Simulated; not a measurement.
Run report: HF, geometry relaxation

The run: geometry relaxation of HF. Method and program: RKS PBE0-D4/def2-TZVP.

Figures and captions count atoms from 1; the log counts them from 0 in places.

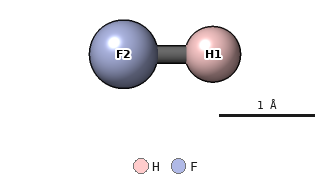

The input geometry (ball-and-stick view, seen on its broad side; atoms are numbered from 1 in the order of the input). Bond lengths as drawn: F–H 0.94 Å.

## Input
```yaml
crystal:
  periodic: [false, false, false]
  atoms:
    - {symbol: H, position_ang: [1.380359, 0.432766, -0.541217]}
    - {symbol: F, position_ang: [2.250550, 0.407020, -0.893838]}
basis:
  gaussian: {orbitals: def2-TZVP}
hamiltonian: {xc: pbe0, dispersion: d4}
relax: {f_tol: 0.005, max_steps: 200}
```

Machine: 4 threads of AMD EPYC, 149 GiB of memory available, shared host.

Run as:
```bash
dft run in.yaml --threads 4 --pin off --events-out ev --progress --plain --max-ram 9574MiB
```

## The program's output
```
Functional definition: PBE0
  name "PBE0"
  cite "Adamo & Barone, J. Chem. Phys. 110, 6158 (1999) doi:10.1063/1.478522"
  cite "Perdew, Burke & Ernzerhof, Phys. Rev. Lett. 77, 3865 (1996) doi:10.1103/PhysRevLett.77.3865"
  parent pbe
  parameter a = 0.25
  parameter kappa = 0.804
  parameter beta = 0.06672455060314922
  exchange = (1 - a)*pbe_x(kappa = kappa, mu = beta*pi^2/3) + a*exact_x
  correlation = pbe_c(beta = beta)
200 factors; their error is unknown
mean field evaluation 1: about -2730.4089 eV, gradient 3.1e1 eV
mean field evaluation 2: about -2729.0780 eV, gradient 4.6e1 eV
mean field evaluation 4: about -2731.7783 eV, gradient 1.3e-1 eV
mean field evaluation 8: about -2731.7910 eV, gradient 1.1e-2 eV
mean field -2731.79098432 eV, -100.3914669995 hartree, gradient 6.9e-6 eV, S^2 0.000000; 0 other end points of the search recorded, 0 dependent functions left out
the calculation of the forces begins
reference -2731.79099304 eV, -100.3914673197 hartree; 5, 5 occupied and 32, 32 virtual orbitals, 200 factors
relax step   1: F+E_penalty+E_count = -2731.79250391 eV  Δ(F+E_penalty+E_count) = +0.000e0 eV  max|allowed force component| = 1.009e0 eV/Å  Δτ_max = 0.0000 Å  (21 SCF iters, accepted)
these checks for a lower state are left out or cut short: starts, cluster_reference, orbital_swaps, neighbouring_geometries, increment
200 factors; their error is unknown
mean field evaluation 16: about -2731.7885 eV, gradient 2.5e-3 eV
mean field -2731.80119660 eV, -100.3918422937 hartree, gradient 2.4e-5 eV, S^2 0.000000; 0 other end points of the search recorded, 0 dependent functions left out
the calculation of the forces begins
reference -2731.80120510 eV, -100.3918426060 hartree; 5, 5 occupied and 32, 32 virtual orbitals, 200 factors
relax step   2: F+E_penalty+E_count = -2731.80271123 eV  Δ(F+E_penalty+E_count) = -1.021e-2 eV  max|allowed force component| = 2.265e-1 eV/Å  Δτ_max = 0.0076 Å  (25 SCF iters, accepted)
these checks for a lower state are left out or cut short: starts, cluster_reference, orbital_swaps, neighbouring_geometries, increment
200 factors; their error is unknown
mean field -2731.80169872 eV, -100.3918607464 hartree, gradient 2.5e-5 eV, S^2 0.000000; 0 other end points of the search recorded, 0 dependent functions left out
the calculation of the forces begins
reference -2731.80170716 eV, -100.3918610564 hartree; 5, 5 occupied and 32, 32 virtual orbitals, 200 factors
relax step   3: F+E_penalty+E_count = -2731.80321195 eV  Δ(F+E_penalty+E_count) = -5.007e-4 eV  max|allowed force component| = 1.170e-2 eV/Å  Δτ_max = 0.0021 Å  (25 SCF iters, accepted)
these checks for a lower state are left out or cut short: starts, cluster_reference, orbital_swaps, neighbouring_geometries, increment
200 factors; their error is unknown
mean field evaluation 32: about -2731.7890 eV, gradient 2.0e-5 eV
mean field -2731.80169939 eV, -100.3918607709 hartree, gradient 2.5e-5 eV, S^2 0.000000; 0 other end points of the search recorded, 0 dependent functions left out
the calculation of the forces begins
reference -2731.80170783 eV, -100.3918610810 hartree; 5, 5 occupied and 32, 32 virtual orbitals, 200 factors
relax step   4: F+E_penalty+E_count = -2731.80321273 eV  Δ(F+E_penalty+E_count) = -7.774e-7 eV  max|allowed force component| = 7.457e-3 eV/Å  Δτ_max = 0.0002 Å  (25 SCF iters, accepted)
these checks for a lower state are left out or cut short: starts, cluster_reference, orbital_swaps, neighbouring_geometries, increment
200 factors; their error is unknown
mean field -2731.80169997 eV, -100.3918607921 hartree, gradient 2.5e-5 eV, S^2 0.000000; 0 other end points of the search recorded, 0 dependent functions left out
the calculation of the forces begins
reference -2731.80170840 eV, -100.3918611022 hartree; 5, 5 occupied and 32, 32 virtual orbitals, 200 factors
relax step   5: F+E_penalty+E_count = -2731.80321326 eV  Δ(F+E_penalty+E_count) = -5.339e-7 eV  max|allowed force component| = 2.375e-6 eV/Å  Δτ_max = 0.0001 Å  (25 SCF iters, accepted)
200 factors; their error is unknown
mean field evaluation 64: about -2731.8017 eV, gradient 1.7e-4 eV
```

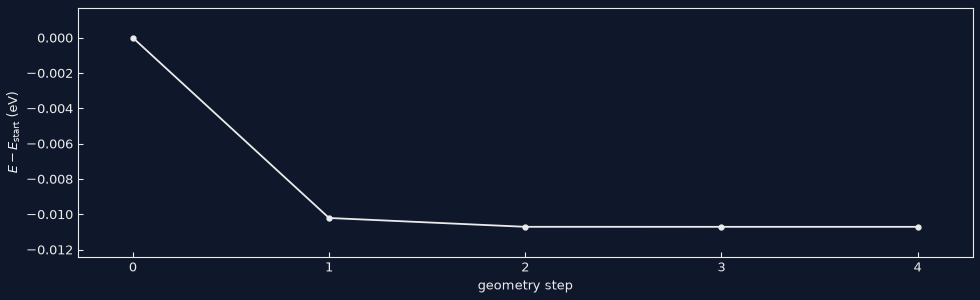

Progress of the relaxation, step by step (the first geometry is step 0 here and step 1 in the log). The largest moves after the best rigid fit, 0.010 Å, are those of H1 and F2. By element the largest moves are F 0.010 Å, H 0.010 Å. Among the contacts that change: H1–F2 0.939 → 0.920 Å. After 4 geometry steps the energy has fallen by 0.011 eV. The largest force component goes from 1 to under 0.0001 eV/Å. (Atoms are counted from 1 in the order of the input.)

```
mean field -2731.80169997 eV, -100.3918607921 hartree, gradient 2.5e-5 eV, S^2 0.000000; 1 other end points of the search recorded, 0 dependent functions left out
the calculation of the forces begins
reference -2731.80170840 eV, -100.3918611022 hartree; 5, 5 occupied and 32, 32 virtual orbitals, 200 factors
Total energy: -2731.80322170 eV, -100.3919167147 hartree
Atom 0 at     1.389263     0.432503    -0.544825 Å, force     0.000002    -0.000000    -0.000001 eV/Å
Atom 1 at     2.241646     0.407283    -0.890230 Å, force    -0.000002     0.000000     0.000001 eV/Å
Dipole moment:    -0.371344     0.010987     0.150477 e Å
```

## Trajectory as extended XYZ (Å, eV, eV/Å), 5 frames, from step=1 to step=5
```
2
Properties=species:S:1:pos:R:3:forces:R:3 step=1 energy=-2731.79250
H     1.3804    0.4328   -0.5412    1.0088  -0.0298  -0.4088
F     2.2506    0.4070   -0.8938   -1.0088   0.0298   0.4088
2
Properties=species:S:1:pos:R:3:forces:R:3 step=2 energy=-2731.80271
H     1.3874    0.4326   -0.5441    0.2265  -0.0067  -0.0918
F     2.2435    0.4072   -0.8910   -0.2265   0.0067   0.0918
2
Properties=species:S:1:pos:R:3:forces:R:3 step=3 energy=-2731.80321
H     1.3894    0.4325   -0.5449   -0.0117   0.0003   0.0047
F     2.2416    0.4073   -0.8902    0.0117  -0.0003  -0.0047
2
Properties=species:S:1:pos:R:3:forces:R:3 step=4 energy=-2731.80321
H     1.3892    0.4325   -0.5448    0.0075  -0.0002  -0.0030
F     2.2417    0.4073   -0.8903   -0.0075   0.0002   0.0030
2
Properties=species:S:1:pos:R:3:forces:R:3 step=5 energy=-2731.80321
H     1.3893    0.4325   -0.5448    0.0000   0.0000   0.0000
F     2.2416    0.4073   -0.8902    0.0000   0.0000   0.0000
```

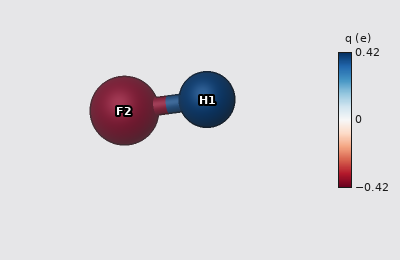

Mulliken charges, as the colour of each atom (ball-and-stick view, seen at a tilt; atoms are numbered from 1 in the order of the input). By element: H +0.40 and F −0.40 e.

## Summary

- outcome: converged
- total energy: −2731.8032 eV
- mean-field energy: −2731.8017 eV
- dispersion energy: −0.0015 eV
- SCF solution under orbital rotations: stable
- largest force (length of the vector) at the end: under 0.001 eV/Å
- dipole moment: 1.93 D
- peak memory: 0.41 GiB

Timing: the PBE0-D4/def2-TZVP relaxation behind this (2 atoms in its input) took 0.35 s of wall time on 4 threads of AMD EPYC 9R45. The machine was shared, and the program was a development build.
